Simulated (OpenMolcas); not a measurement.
## Pa⁴⁺: multiconfigurational calculation

System: Pa⁴⁺, among 3 point charges of −0.5 e at 2.95 Å, trigonal planar (D3h), whose field is part of the energies.
Method: state-averaged CASSCF, active space 1 electron in the shell 5f, basis ANO-RCC-VTZP, DKH2 scalar Hamiltonian, spin-orbit coupling by RASSI with atomic mean-field integrals (OpenMolcas).

Input:
```
&GATEWAY
Coord
1

Pa 0.0 0.0 0.0
Basis=ANO-RCC-VTZP
Group=NoSym
NoMove
AngMom=0.0 0.0 0.0
AMFI
XField
3 Angstrom 0
2.950000 0.000000 0.000000 -0.500000
-1.475000 2.554775 0.000000 -0.500000
-1.475000 -2.554775 0.000000 -0.500000
&SEWARD
&RASSCF
FileOrb=start.orb
Symmetry=1
Spin=2
nActEl=1 0 0
Inactive=43
Ras2=7
CIRoot=7 7 1
SDav=7
CIMx=300
Iter=120 100
PrWF=0.3
OrbListing=Nothing
MaxOrb=0
>>> COPY $Project.JobIph JOB001
&RASSI
NrOfJobIphs=1 7
1 2 3 4 5 6 7
IphNames
JOB001
EJob
SpinOrbit
DIPRint=1.0
SOCoupling=1000.0
Subsets=2
Property=9
'ANGMOM' 1 'ANGMOM' 2 'ANGMOM' 3 'MLTPL  1' 1 'MLTPL  1' 2 'MLTPL  1' 3
'AMFI' 1 'AMFI' 2 'AMFI' 3
SOProperty=3
'ANGMOM' 1 'ANGMOM' 2 'ANGMOM' 3
```

The file start.orb holds starting orbitals from an earlier step. A driver script formed the levels outside the program, from RASSI's spin-orbit matrix and the active-space energies, averaged over the components of each term or state.

Launched with:
```bash
OMP_NUM_THREADS=1 MOLCAS_MEM=2252 MOLCAS_PROJECT=a pymolcas a.inp > a.log  # once for each step of the input, in one work folder
```

The program's output (extracts):
```
--- SEWARD ---
Basis set label: PA.ANO-RCC...9S8P6D4F2G1H.

      Electronic valence basis set:
      ------------------
      Associated Effective Charge  91.000000 au
      Associated Actual Charge     91.000000 au
      Nuclear Model: Point charge

      Shell  nPrim  nBasis  Cartesian Spherical Contaminant
         s      27       9        X
         p      24       8        X
         d      18       6                 X
         f      14       4                 X
         g       6       2                 X
         h       3       1                 X
                  Relativistic Douglas-Kroll-Hess integrals:
                    - DKH order of Hamiltonian: 2
                    - DKH order of Properties : 0
                  Atomic mean-field integrals
--- RASSCF ---
Wave function specifications:
      -----------------------------

      Number of closed shell electrons          86
      Number of electrons in active shells       1
      Max number of holes in RAS1 space          0
      Max nr of electrons in RAS3 space          0
      Number of inactive orbitals               43
      Number of active orbitals                  7
      Number of secondary orbitals              70
      Spin quantum number                      0.5
      State symmetry                             1
Orbital specifications:
      -----------------------

      Symmetry species                           1
                                                 a
      Frozen orbitals                            0
      Inactive orbitals                         43
      Active orbitals                            7
      RAS1 orbitals                              0
      RAS2 orbitals                              7
      RAS3 orbitals                              0
      Secondary orbitals                        70
      Deleted orbitals                           0
      Number of basis functions                120
      Number of CSFs                             7
      Number of root(s) required                 7
      Iter CI   SX   CI       RASSCF       Energy    max ROT     max BLB   max BLB  Level Ln srch  Step   QN
          iter iter root      energy       change     param      element    value   shift minimum  type update
 Nr of preliminary CI iterations:   1
      Total energies have been shifted. Add               -27000.00 au
        1   1    9    0  -176.41065703    0.00E+00   1.35E-01*  41  54 1  2.17E-01*  0.35   0.00    SX    NO
        2   1    9    0  -176.49733946   -8.67E-02* -8.37E-03   38  71 1  5.85E-02*  0.46   0.00    SX    NO
        3   1    8    0  -176.50288396   -5.54E-03*  4.44E-03   41  54 1  1.79E-02*  0.44   0.00    SX    NO
        4   1    8    0  -176.50340207   -5.18E-04*  1.43E-03   40  53 1 -5.16E-03*  0.45   0.00    SX    NO
        5   1    7    0  -176.50345418   -5.21E-05* -5.50E-04   41  54 1  1.88E-03*  0.44   0.91    QN   YES
        6   1    6    0  -176.50346004   -5.87E-06* -4.15E-04   41  54 1  4.17E-04*  0.44   1.24    QN   YES
        7   1    6    0  -176.50346034   -3.00E-07* -1.71E-04   42  63 1 -5.00E-05   0.44   1.06    QN   YES
        8   1    5    0  -176.50346035   -1.15E-08*  1.67E-04   42  63 1 -2.02E-05   0.44   1.82    QN   YES
        9   1    4    0  -176.50346036   -3.81E-09  -1.79E-05   41  54 1 -3.58E-06   0.44   1.06    QN   YES
      Convergence after  9 iterations
       10   1    4    0  -176.50346036   -5.82E-11  -1.79E-05   41  67 1 -1.99E-06   0.44   1.06    QN   YES
      Natural orbitals and occupation numbers for root  1
      sym 1:   0.000000   0.000000   0.000000   1.000000   0.000000  -0.000000   0.000000
      Natural orbitals and occupation numbers for root  2
      sym 1:   0.000000   0.000000   1.000000  -0.000000  -0.000000   0.000000  -0.000000
      Natural orbitals and occupation numbers for root  3
      sym 1:  -0.000000  -0.000000  -0.000000  -0.000000   1.000000   0.000000  -0.000000
::    RASSCF root number  1 Total energy: -27176.50502645
::    RASSCF root number  2 Total energy: -27176.50467953
::    RASSCF root number  3 Total energy: -27176.50467953
::    RASSCF root number  4 Total energy: -27176.50366437
::    RASSCF root number  5 Total energy: -27176.50366437
::    RASSCF root number  6 Total energy: -27176.50131696
::    RASSCF root number  7 Total energy: -27176.50119130
--- RASSI ---
SPIN-FREE ENERGIES:
  (Shifted by EMIN (a.u.) =     -27176.5050264492)

 SF State       Relative EMIN(au)   Rel lowest level(eV)    D:o, cm**(-1)      L_eff

     1             0.0000000000        0.0000000000              0.0000         3.0
     2             0.0003469170        0.0094400916             76.1395         3.0
     3             0.0003469170        0.0094400916             76.1395         3.0
     4             0.0013620771        0.0370640047            298.9414         3.0
     5             0.0013620771        0.0370640047            298.9414         3.0
     6             0.0037094941        0.1009404767            814.1399         3.0
     7             0.0038351516        0.1043597909            841.7185         3.0
     Dipole printing threshold changed to   1.00000000E+00

++ Dipole transition strengths (spin-free states):
   -----------------------------------------------
     for osc. strength at least  1.00000000E+00

  ( Max oscillator strength is only    2.0707553077949868E-007 )
--
Eigenvalues of complex Hamiltonian:
   -----------------------------------
  (Shifted by EMIN (a.u.) =     -27176.5050264492)

 SO State       Relative EMIN(au)   Rel lowest level(eV)    D:o, cm**(-1)     J-value

     1            -0.0163820358        0.0000000000              0.0000         2.5
     2            -0.0163820358        0.0000000000              0.0000         2.5
     3            -0.0155267132        0.0232745150            187.7216         2.1
     4            -0.0155267132        0.0232745150            187.7216         2.1
     5            -0.0132513463        0.0851904017            687.1069         1.2
     6            -0.0132513463        0.0851904017            687.1069         1.2
     7             0.0125815755        0.7881400160           6356.7779         3.5
     8             0.0125815755        0.7881400160           6356.7779         3.5
     9             0.0130838601        0.8018078754           6467.0166         3.2
    10             0.0130838601        0.8018078754           6467.0166         3.2
    11             0.0141881975        0.8318584273           6709.3907         2.6
    12             0.0141881975        0.8318584273           6709.3907         2.6
    13             0.0162690959        0.8884825563           7166.0951         1.4
    14             0.0162690959        0.8884825563           7166.0951         1.4
Weights of the five most important spin-orbit-free states for each spin-orbit state.

 SO State  Total energy (au)           Spin-free states, spin, and weights
 -------------------------------------------------------------------------------------------------------
    1        -0.016382       1 0.5  0.4344    2 0.5  0.2828    3 0.5  0.2828    4 0.5  0.0000    5 0.5  0.0000
    2        -0.016382       1 0.5  0.4344    2 0.5  0.2828    3 0.5  0.2828    4 0.5  0.0000    5 0.5  0.0000
    3        -0.015527       4 0.5  0.3499    5 0.5  0.3499    3 0.5  0.1501    2 0.5  0.1501    1 0.5  0.0000
    4        -0.015527       4 0.5  0.3499    5 0.5  0.3499    3 0.5  0.1501    2 0.5  0.1501    1 0.5  0.0000
    5        -0.013251       6 0.5  0.4193    7 0.5  0.4157    5 0.5  0.0825    4 0.5  0.0825    3 0.5  0.0000
    6        -0.013251       6 0.5  0.4193    7 0.5  0.4157    5 0.5  0.0825    4 0.5  0.0825    3 0.5  0.0000
    7         0.012582       1 0.5  0.5656    2 0.5  0.2172    3 0.5  0.2172    5 0.5  0.0000    4 0.5  0.0000
    8         0.012582       1 0.5  0.5656    2 0.5  0.2172    3 0.5  0.2172    5 0.5  0.0000    4 0.5  0.0000
    9         0.013084       3 0.5  0.3499    2 0.5  0.3499    4 0.5  0.1501    5 0.5  0.1501    1 0.5  0.0000
   10         0.013084       3 0.5  0.3499    2 0.5  0.3499    4 0.5  0.1501    5 0.5  0.1501    1 0.5  0.0000
   11         0.014188       5 0.5  0.4174    4 0.5  0.4174    6 0.5  0.0877    7 0.5  0.0774    3 0.5  0.0000
   12         0.014188       5 0.5  0.4174    4 0.5  0.4174    6 0.5  0.0877    7 0.5  0.0774    3 0.5  0.0000
```

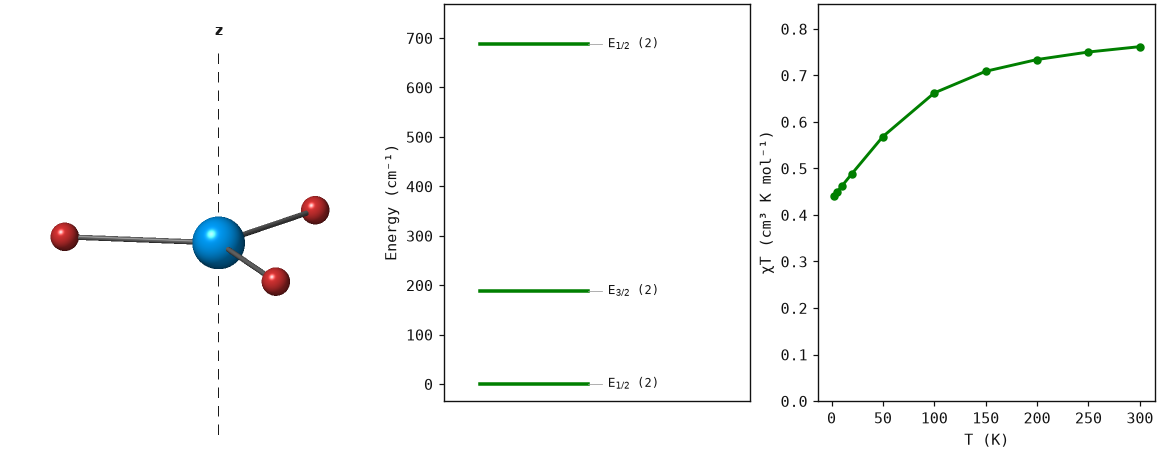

Fig. 1: Pa⁴⁺ (5f) among 3 point charges of −0.5 e at 2.95 Å, arranged as: trigonal planar (D3h), with its levels and susceptibility. Labels give the representation in O, Td, D4 or D3 as the site allows (double group for half-integer spin) where it could be assigned and, in brackets, the degeneracy; spin-free states, where drawn, share the zero of the spin-orbit levels. Powder susceptibility by Van Vleck's formula. The ground level is E₁/₂, a Kramers doublet, 100 % from states of spin multiplicity 2, effective J = 2.50, with |mJ| = 1/2 the largest share (100 %). Its principal g values are 0.87, 2.56 and 2.56, easy-plane. The next level lies at 188 cm⁻¹ (E₃/₂). The lowest J multiplet spreads over 687 cm⁻¹. χT is 0.440 cm³ K mol⁻¹ at 2 K and 0.762 at 300 K, an effective moment of 2.47 μB.

Results in brief:

- outcome: converged
- energy of the lowest spin-free term: −27176.50503 hartree
- energy of the lowest spin-orbit level: −27176.52141 hartree
- largest spread among components of a term: 0.0 cm⁻¹
- hardware: 1 thread of AMD EPYC (Zen 3), 192 GiB of memory available, shared host
- wall time: 16 s

Remarks:

Caveats: point charges have no covalency.
